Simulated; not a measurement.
# C₆H₈: a spread of methods and bases, part 2 of 2

Gaussian basis; the settings change from run to run. The steps go on from the part before.

**7. r2SCAN0/def2-mTZVPP**

This run has atoms shaken by 0.08 Å, D4 dispersion, relativity set to scalar, the search for lower states set to light.

The input, in.yaml:

```yaml
crystal:
  periodic: [false, false, false]
  atoms:
    - {symbol: C, position_ang: [-0.817347, -0.915419, 1.644144]}
    - {symbol: C, position_ang: [-0.132539, -0.440886, 0.544143]}
    - {symbol: C, position_ang: [1.272705, -0.798232, 0.268524]}
    - {symbol: C, position_ang: [1.092714, 0.301024, -0.971889]}
    - {symbol: C, position_ang: [-0.289414, 0.552008, -0.405276]}
    - {symbol: C, position_ang: [-1.264837, 1.364983, -0.888723]}
    - {symbol: H, position_ang: [-0.427327, -1.688963, 2.232360]}
    - {symbol: H, position_ang: [-1.874995, -0.595164, 1.597357]}
    - {symbol: H, position_ang: [2.015540, -0.654151, 0.970313]}
    - {symbol: H, position_ang: [1.386638, -1.847109, -0.148139]}
    - {symbol: H, position_ang: [1.693760, 1.304507, -1.006459]}
    - {symbol: H, position_ang: [1.155769, -0.031877, -1.900490]}
    - {symbol: H, position_ang: [-2.272954, 1.321904, -0.416098]}
    - {symbol: H, position_ang: [-1.166191, 2.021578, -1.698909]}
basis:
  gaussian: {orbitals: def2-mTZVPP}
hamiltonian: {xc: {name: r2SCAN0}, dispersion: d4, pseudopotentials: {relativity: scalar}}
scf: {lower_state_search: light}
output: {forces: true}
```

On the command line:

```sh
dft run in.yaml --threads 4 --pin off --events-out ev --progress --plain --max-ram 10444MiB
```

What it wrote:

```text
Functional definition: r2SCAN0
  name "r2SCAN0"
  cite "Bursch, Neugebauer, Ehlert & Grimme, J. Chem. Phys. 156, 134105 (2022) doi:10.1063/5.0086040"
  cite "Furness, Kaplan, Ning, Perdew & Sun, J. Phys. Chem. Lett. 11, 8208 (2020) doi:10.1021/acs.jpclett.0c02405"
  cite "Furness, Kaplan, Ning, Perdew & Sun, J. Phys. Chem. Lett. 11, 9248 (2020) doi:10.1021/acs.jpclett.0c03077"
  parent r2scan
  parameter a = 0.25
  parameter k0 = 0.174
  parameter k1 = 0.065
  parameter a1 = 4.9479
  exchange = (1 - a)*r2scan_x(k0 = k0, k1 = k1, a1 = a1) + a*exact_x
  correlation = r2scan_c
1437 factors; integrals over basis functions are off by at most 1.2e-3 eV
mean field evaluation 1: about -6339.5520 eV, gradient 6.0e1 eV
mean field evaluation 2: about -6336.3110 eV, gradient 6.9e1 eV
mean field evaluation 4: about -6348.5044 eV, gradient 3.3e0 eV
mean field evaluation 8: about -6348.8834 eV, gradient 4.8e-1 eV
mean field evaluation 16: about -6348.8841 eV, gradient 1.2e-4 eV
mean field -6348.88407760 eV, -233.3171864238 hartree, gradient 2.1e-5 eV, S^2 0.000000; 0 other end points of the search recorded, 0 dependent functions left out
the calculation of the forces begins
reference -6348.88408614 eV, -233.3171867373 hartree; 22, 22 occupied and 132, 132 virtual orbitals, 1437 factors
Total energy: -6348.97417891 eV, -233.3204975858 hartree
Relativity: scalar
Atom 0 at    -0.817347    -0.915419     1.644144 Å, force    -1.188270     2.346286    -4.173293 eV/Å
Atom 1 at    -0.132539    -0.440886     0.544143 Å, force    -0.773251    -2.898182     6.230890 eV/Å
Atom 2 at     1.272705    -0.798232     0.268524 Å, force    -0.695083    -0.468419    -4.843186 eV/Å
Atom 3 at     1.092714     0.301024    -0.971889 Å, force     1.448221     3.404274     5.012651 eV/Å
Atom 4 at    -0.289414     0.552008    -0.405276 Å, force    -1.128350     2.176805    -3.908800 eV/Å
Atom 5 at    -1.264837     1.364983    -0.888723 Å, force    -0.612975    -2.052382     2.629784 eV/Å
Atom 6 at    -0.427327    -1.688963     2.232360 Å, force     0.244054    -0.761461     0.872616 eV/Å
Atom 7 at    -1.874995    -0.595164     1.597357 Å, force     0.611395    -0.481506     1.069564 eV/Å
Atom 8 at     2.015540    -0.654151     0.970313 Å, force     1.365739     0.687892     1.530199 eV/Å
Atom 9 at     1.386638    -1.847109    -0.148139 Å, force    -0.104151     1.223431     0.421648 eV/Å
Atom 10 at     1.693760     1.304507    -1.006459 Å, force    -0.579024    -2.008995     0.600949 eV/Å
Atom 11 at     1.155769    -0.031877    -1.900490 Å, force     0.015804    -2.033822    -4.099453 eV/Å
Atom 12 at    -2.272954     1.321904    -0.416098 Å, force     0.933792     0.188198    -0.391906 eV/Å
Atom 13 at    -1.166191     2.021578    -1.698909 Å, force     0.462099     0.677881    -0.951661 eV/Å
Dipole moment:     0.083559    -0.059479    -0.077842 e Å
```

Wall time 4.5 s (4 threads of Arm Neoverse V1, shared host); peak memory 0.39 GiB.

Largest force 6.915 eV/Å, dipole 0.62 D.

**8. LC-wPBE/def2-mTZVPP**

This run has relativity set to none.

The input, in.yaml:

```yaml
crystal:
  periodic: [false, false, false]
  atoms:
    - {symbol: C, position_ang: [-0.931738, -0.914056, 1.588030]}
    - {symbol: C, position_ang: [-0.153969, -0.452491, 0.617263]}
    - {symbol: C, position_ang: [1.269674, -0.741973, 0.178356]}
    - {symbol: C, position_ang: [1.090301, 0.305747, -0.955073]}
    - {symbol: C, position_ang: [-0.324779, 0.540993, -0.459685]}
    - {symbol: C, position_ang: [-1.318531, 1.329936, -0.847475]}
    - {symbol: H, position_ang: [-0.579768, -1.667659, 2.283509]}
    - {symbol: H, position_ang: [-1.945689, -0.551846, 1.717450]}
    - {symbol: H, position_ang: [2.033222, -0.491830, 0.917536]}
    - {symbol: H, position_ang: [1.440134, -1.764117, -0.165376]}
    - {symbol: H, position_ang: [1.747032, 1.174989, -0.883586]}
    - {symbol: H, position_ang: [1.156569, -0.097779, -1.967367]}
    - {symbol: H, position_ang: [-2.271297, 1.331354, -0.329522]}
    - {symbol: H, position_ang: [-1.211164, 1.998723, -1.694051]}
basis:
  gaussian: {orbitals: def2-mTZVPP}
hamiltonian: {xc: {name: LC-wPBE}, pseudopotentials: {relativity: none}}
output: {forces: true}
```

Launched as before.

What it wrote:

```text
Functional definition: LC-wPBE
  name "LC-wPBE"
  cite "Vydrov & Scuseria, J. Chem. Phys. 125, 234109 (2006) doi:10.1063/1.2409292"
  cite "Heyd & Scuseria, J. Chem. Phys. 120, 7274 (2004) doi:10.1063/1.1668634"
  cite "Ernzerhof & Perdew, J. Chem. Phys. 109, 3313 (1998) doi:10.1063/1.476928"
  cite "Perdew, Burke & Ernzerhof, Phys. Rev. Lett. 77, 3865 (1996) doi:10.1103/PhysRevLett.77.3865"
  parent pbe
  parameter omega = 0.4/bohr
  exchange = pbe_x_sr(omega) + exact_x_lr(omega)
  correlation = pbe_c
1568 factors; their error is unknown
462 factors; integrals over basis functions are off by at most 2.7e-5 eV
mean field evaluation 1: about -6343.5303 eV, gradient 4.3e1 eV
mean field evaluation 2: about -6346.2209 eV, gradient 2.8e1 eV
mean field evaluation 4: about -6348.0691 eV, gradient 2.3e0 eV
mean field evaluation 8: about -6348.0956 eV, gradient 4.6e-2 eV
mean field evaluation 16: about -6348.0467 eV, gradient 4.9e-5 eV
mean field -6348.04667991 eV, -233.2864126261 hartree, gradient 4.9e-5 eV, S^2 0.000000; 0 other end points of the search recorded, 0 dependent functions left out
the calculation of the forces begins
reference -6348.04667992 eV, -233.2864126264 hartree; 22, 22 occupied and 132, 132 virtual orbitals, 1568 factors
Total energy: -6348.04667992 eV, -233.2864126264 hartree
Atom 0 at    -0.931738    -0.914056     1.588030 Å, force     0.225359     0.156159    -0.306804 eV/Å
Atom 1 at    -0.153969    -0.452491     0.617263 Å, force    -0.215415    -0.301809     0.473714 eV/Å
Atom 2 at     1.269674    -0.741973     0.178356 Å, force     0.055610     0.015367    -0.049179 eV/Å
Atom 3 at     1.090301     0.305747    -0.955073 Å, force     0.065121    -0.037582     0.009503 eV/Å
Atom 4 at    -0.324779     0.540993    -0.459685 Å, force    -0.337100     0.403489    -0.292258 eV/Å
Atom 5 at    -1.318531     1.329936    -0.847475 Å, force     0.295825    -0.251492     0.136106 eV/Å
Atom 6 at    -0.579768    -1.667659     2.283509 Å, force     0.012119     0.001251    -0.008357 eV/Å
Atom 7 at    -1.945689    -0.551846     1.717450 Å, force     0.005762     0.007144    -0.012063 eV/Å
Atom 8 at     2.033222    -0.491830     0.917536 Å, force    -0.038327     0.011491    -0.010437 eV/Å
Atom 9 at     1.440134    -1.764117    -0.165376 Å, force    -0.030893     0.027219     0.003084 eV/Å
Atom 10 at     1.747032     1.174989    -0.883586 Å, force    -0.033755    -0.015280     0.018191 eV/Å
Atom 11 at     1.156569    -0.097779    -1.967367 Å, force    -0.026489     0.000485     0.031773 eV/Å
Atom 12 at    -2.271297     1.331354    -0.329522 Å, force     0.008814    -0.010139     0.007005 eV/Å
Atom 13 at    -1.211164     1.998723    -1.694051 Å, force     0.013367    -0.006304    -0.000277 eV/Å
Dipole moment:     0.111360    -0.020555    -0.036624 e Å
```

Wall time 2.2 s (4 threads of Arm Neoverse V1, shared host); peak memory 0.26 GiB.

Largest force 0.602 eV/Å, dipole 0.57 D.

**9. B97M-V/def2-mTZVPP**

This run has atoms shaken by 0.15 Å.

The input, in.yaml:

```yaml
crystal:
  periodic: [false, false, false]
  atoms:
    - {symbol: C, position_ang: [-1.049667, -0.959948, 1.647085]}
    - {symbol: C, position_ang: [-0.271346, -0.561194, 0.731512]}
    - {symbol: C, position_ang: [1.222696, -0.853592, 0.076983]}
    - {symbol: C, position_ang: [1.061525, 0.256578, -1.136909]}
    - {symbol: C, position_ang: [-0.429453, 0.519898, -0.357718]}
    - {symbol: C, position_ang: [-1.115806, 1.266830, -1.013981]}
    - {symbol: H, position_ang: [-0.693982, -1.489522, 2.410838]}
    - {symbol: H, position_ang: [-1.861799, -0.425857, 1.689124]}
    - {symbol: H, position_ang: [1.922364, -0.614802, 0.834912]}
    - {symbol: H, position_ang: [1.630041, -1.580819, -0.160285]}
    - {symbol: H, position_ang: [1.771582, 1.265266, -0.996560]}
    - {symbol: H, position_ang: [1.268850, -0.119649, -1.860687]}
    - {symbol: H, position_ang: [-2.474961, 1.269224, -0.438350]}
    - {symbol: H, position_ang: [-0.995593, 2.007919, -1.817815]}
basis:
  gaussian: {orbitals: def2-mTZVPP}
hamiltonian: {xc: {name: B97M-V}}
```

The command is unchanged.

What it wrote:

```text
Functional definition: B97M-V
  name "B97M-V"
  cite "Mardirossian & Head-Gordon, J. Chem. Phys. 142, 074111 (2015) doi:10.1063/1.4907719"
  cite "Becke, J. Chem. Phys. 107, 8554 (1997) doi:10.1063/1.475007"
  cite "Vydrov & Van Voorhis, J. Chem. Phys. 133, 244103 (2010) doi:10.1063/1.3521275"
  # Of w^i u^j: cxij and so on, Table III.
  parameter cx00 = 1.000
  parameter cx01 = 1.308
  parameter cx02 = 1.901
  parameter cx10 = 0.416
  parameter cx11 = 3.070
  parameter css00 = 1.000
  parameter css02 = -1.855
  parameter css10 = -5.668
  parameter css32 = -20.497
  parameter css42 = -20.364
  parameter cos00 = 1.000
  parameter cos01 = 1.573
  parameter cos03 = -6.298
  parameter cos10 = 2.535
  parameter cos32 = -6.427
  parameter b = 6.0
  parameter c = 0.01
  gx(w, u) = cx00 + cx01*u + cx02*u^2 + (cx10 + cx11*u)*w
  gss(w, u) = css00 + css02*u^2 + css10*w + (css32*w^3 + css42*w^4)*u^2
  gos(w, u) = cos00 + cos01*u + cos03*u^3 + cos10*w + cos32*w^3*u^2
  exchange = spin_sum(e_x_unif_s*gx(b97_w, b97_u_x))
  correlation = spin_sum(e_c_pw_mod_same_spin*gss(b97_w, b97_u_same))
      + integral(e_c_pw_mod_opposite_spin*gos(b97_w_opposite, b97_u_opposite)) + vv10(b, c)
1568 factors; their error is unknown
mean field evaluation 1: about -6330.4469 eV, gradient 7.4e1 eV
mean field evaluation 2: about -6314.9128 eV, gradient 1.0e2 eV
mean field evaluation 4: about -6344.5265 eV, gradient 1.1e1 eV
mean field evaluation 8: about -6344.8249 eV, gradient 3.1e-1 eV
mean field evaluation 16: about -6344.7877 eV, gradient 1.2e-3 eV
mean field -6344.78772849 eV, -233.1666483706 hartree, gradient 8.8e-6 eV, S^2 0.000000; 0 other end points of the search recorded, 0 dependent functions left out
reference -6344.78778372 eV, -233.1666504001 hartree; 22, 22 occupied and 132, 132 virtual orbitals, 1568 factors
Total energy: -6344.78778372 eV, -233.1666504001 hartree
```

Run time: 7.5 s. Hardware: 4 threads of Arm Neoverse V1, shared host; peak memory 0.28 GiB.

**10. r2SCANh/ANO-RCC-VTZP**

Options: charge -1, multiplicity 2, D3(BJ) dispersion.

The input, in.yaml:

```yaml
crystal:
  periodic: [false, false, false]
  atoms:
    - {symbol: C, position_ang: [-0.931738, -0.914056, 1.588030]}
    - {symbol: C, position_ang: [-0.153969, -0.452491, 0.617263]}
    - {symbol: C, position_ang: [1.269674, -0.741973, 0.178356]}
    - {symbol: C, position_ang: [1.090301, 0.305747, -0.955073]}
    - {symbol: C, position_ang: [-0.324779, 0.540993, -0.459685]}
    - {symbol: C, position_ang: [-1.318531, 1.329936, -0.847475]}
    - {symbol: H, position_ang: [-0.579768, -1.667659, 2.283509]}
    - {symbol: H, position_ang: [-1.945689, -0.551846, 1.717450]}
    - {symbol: H, position_ang: [2.033222, -0.491830, 0.917536]}
    - {symbol: H, position_ang: [1.440134, -1.764117, -0.165376]}
    - {symbol: H, position_ang: [1.747032, 1.174989, -0.883586]}
    - {symbol: H, position_ang: [1.156569, -0.097779, -1.967367]}
    - {symbol: H, position_ang: [-2.271297, 1.331354, -0.329522]}
    - {symbol: H, position_ang: [-1.211164, 1.998723, -1.694051]}
basis:
  gaussian: {orbitals: ANO-RCC-VTZP}
total_charge: -1
magnetization: {spin_polarized: true, initial_magnetization: 1}
hamiltonian: {xc: {name: r2SCANh}, dispersion: d3bj}
output: {forces: true}
```

The command is unchanged.

What it wrote:

```text
Warning: the engine holds no damping parameters fitted to this dispersion correction and functional, so the run takes those fitted to r2scanh beside the three-body term, which d3bj leaves out (hamiltonian.dispersion, under Limitations)
Functional definition: r2SCANh
  name "r2SCANh"
  cite "Bursch, Neugebauer, Ehlert & Grimme, J. Chem. Phys. 156, 134105 (2022) doi:10.1063/5.0086040"
  cite "Furness, Kaplan, Ning, Perdew & Sun, J. Phys. Chem. Lett. 11, 8208 (2020) doi:10.1021/acs.jpclett.0c02405"
  cite "Furness, Kaplan, Ning, Perdew & Sun, J. Phys. Chem. Lett. 11, 9248 (2020) doi:10.1021/acs.jpclett.0c03077"
  parent r2scan
  parameter a = 0.1
  parameter k0 = 0.174
  parameter k1 = 0.065
  parameter a1 = 4.9479
  exchange = (1 - a)*r2scan_x(k0 = k0, k1 = k1, a1 = a1) + a*exact_x
  correlation = r2scan_c
1722 factors; their error is unknown
mean field evaluation 1: about -6341.8936 eV, gradient 4.2e1 eV
mean field evaluation 2: about -6331.6292 eV, gradient 5.6e1 eV
mean field evaluation 4: about -6350.7338 eV, gradient 4.2e0 eV
mean field evaluation 8: about -6350.8373 eV, gradient 1.5e-1 eV
mean field evaluation 16: about -6350.7860 eV, gradient 3.2e-3 eV
mean field evaluation 32: about -6349.6417 eV, gradient 9.0e0 eV
mean field evaluation 64: about -6350.0423 eV, gradient 5.9e-1 eV
mean field -6350.78603859 eV, -233.3870822010 hartree, gradient 3.3e-6 eV, S^2 0.756037; 10 other end points of the search recorded, 0 dependent functions left out
the calculation of the forces begins
reference -6350.78608005 eV, -233.3870837245 hartree; 23, 22 occupied and 269, 270 virtual orbitals, 1722 factors
Total energy: -6350.87867102 eV, -233.3904863800 hartree
Relativity: scalar
Atom 0 at    -0.931738    -0.914056     1.588030 Å, force    -1.087672    -0.837303     1.582738 eV/Å
Atom 1 at    -0.153969    -0.452491     0.617263 Å, force     1.143965     1.760091    -2.699022 eV/Å
Atom 2 at     1.269674    -0.741973     0.178356 Å, force    -0.625895     0.272107     0.022810 eV/Å
Atom 3 at     1.090301     0.305747    -0.955073 Å, force    -0.570914    -0.050718     0.371208 eV/Å
Atom 4 at    -0.324779     0.540993    -0.459685 Å, force     1.844138    -2.312503     1.715516 eV/Å
Atom 5 at    -1.318531     1.329936    -0.847475 Å, force    -1.457190     1.307986    -0.744987 eV/Å
Atom 6 at    -0.579768    -1.667659     2.283509 Å, force    -0.048597    -0.010862     0.039112 eV/Å
Atom 7 at    -1.945689    -0.551846     1.717450 Å, force     0.027620    -0.033722     0.024504 eV/Å
Atom 8 at     2.033222    -0.491830     0.917536 Å, force     0.287469     0.037802     0.146563 eV/Å
Atom 9 at     1.440134    -1.764117    -0.165376 Å, force     0.145423    -0.266949    -0.113114 eV/Å
Atom 10 at     1.747032     1.174989    -0.883586 Å, force     0.260676     0.191833    -0.020605 eV/Å
Atom 11 at     1.156569    -0.097779    -1.967367 Å, force     0.119068    -0.113014    -0.280395 eV/Å
Atom 12 at    -2.271297     1.331354    -0.329522 Å, force     0.017444     0.025249    -0.039451 eV/Å
Atom 13 at    -1.211164     1.998723    -1.694051 Å, force    -0.055535     0.030001    -0.004875 eV/Å
Dipole moment:     0.137156    -0.025215    -0.045014 e Å
```

Run time: 97 s. Hardware: 4 threads of Arm Neoverse V1, shared host; peak memory 2 GiB.

Largest force 3.419 eV/Å, ⟨S²⟩ 0.756.

**11. All runs side by side**

| level | charge | multiplicity | geometry | functions | energy (eV) | time |
| --- | --- | --- | --- | --- | --- | --- |
| SPW92/def2-mTZVPP | 0 | 1 | relaxed | 154 | -6292.891 | 1.2 s |
| revPBE0/aug-cc-pVTZ | 0 | 1 | scaled | 460 | -6346.692 | 2 min |
| wB97M-V/ANO-RCC-VTZP | 0 | 1 | shaken | 292 | -6348.743 | 35 s |
| RPBE/def2-mTZVPP | 0 | 1 | relaxed, point charge | 154 | -6354.253 | 1.9 s |
| rPW86-PBE/STO-3G | -1 | 2 | relaxed | 38 | -6283.325 | 2.7 s |
| r2SCAN0/def2-mTZVPP | 0 | 1 | shaken | 154 | -6348.974 | 4.5 s |
| LC-wPBE/def2-mTZVPP | 0 | 1 | relaxed | 154 | -6348.047 | 2.2 s |
| B97M-V/def2-mTZVPP | 0 | 1 | shaken | 154 | -6344.788 | 7.5 s |
| r2SCANh/ANO-RCC-VTZP | -1 | 2 | relaxed | 292 | -6350.879 | 97 s |

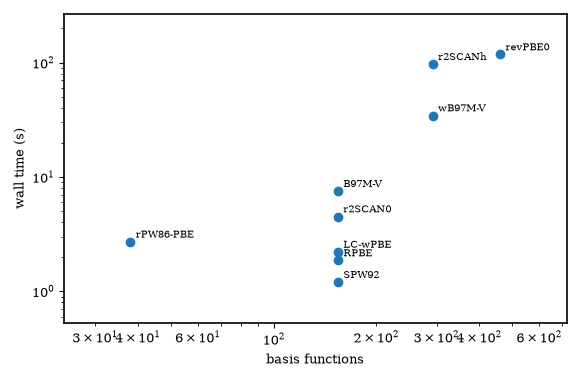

Wall time against the number of basis functions (shared host).

**12. Outcome**

The summary covers parts 1 to 2.

| quantity | value |
| --- | --- |
| runs | 9 |
| quickest | SPW92/def2-mTZVPP, 1.2 s |
| slowest | revPBE0/aug-cc-pVTZ, 2 min |
| spread of total energies, same state and geometry | 55.2 eV |
| dipole, same state and geometry | 0.57 to 0.62 D |

In words: Run time spans a factor of 98, from SPW92/def2-mTZVPP to revPBE0/aug-cc-pVTZ. The jobs differ in tasks and options as well as level. Total energies at one charge and spin differ by 55 eV between levels, so only differences within one level mean anything. At the PBE0-D4/def2-TZVP geometry and in the same state, runs without warnings or point charges leave forces up to 0.60 eV/Å (LC-wPBE/def2-mTZVPP), against 13.4 eV/Å where the atoms were moved.
